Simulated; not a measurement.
# NaNO₃: valence photoemission at four photon energies

NaNO₃ (space group R32, No. 155), a = 5.007 Å and c = 8.581 Å. A PBEsol calculation by the program (a plane-wave cutoff of 420 eV and 6 × 6 × 6 k-points); the density of states was taken on 12 × 12 × 12 k-points. Each shell's density of states is weighted with its atomic cross section and broadened (Gaussian of 0.45 eV, Lorentzian of 0.05 eV growing by 0.08 eV per eV of depth).

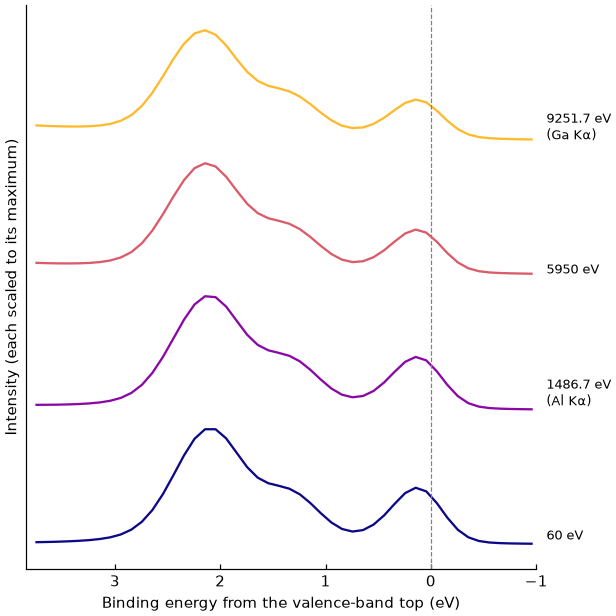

Shares of the plotted intensity:

```
    photon energy  O 2p (%)  O 2s (%)
            60 eV        99         0
1486.7 eV (Al Kα)        89         9
          5950 eV        68        26
9251.7 eV (Ga Kα)        59        34
```

The strongest peak in the plot stays near 2.1 eV at every photon energy. O 2s gives 0 % of the plotted intensity at 60 eV and 34 % at 9251.7 eV. Another strong line lies outside the plot: a mix of O 2s and Na 2p at 20.0 eV. With the lifetime broadening chosen here, its tail reaches into the plot and counts in the shares. Deeper filled states (mostly O 2p, near 7.6 eV) aren't shown.

Measured spectra hold satellites and a background too, and their peaks are shifted by self-energy effects. Whether NaNO₃ takes this structure at room conditions isn't tested here.

Run time: 19 s on 2 threads of Arm Neoverse V2, shared host (SCF, bands and DOS, PBEsol, NaNO3, 5 atoms, k-mesh 6×6×6, cutoff 420 eV, dense mesh 12×12×12).
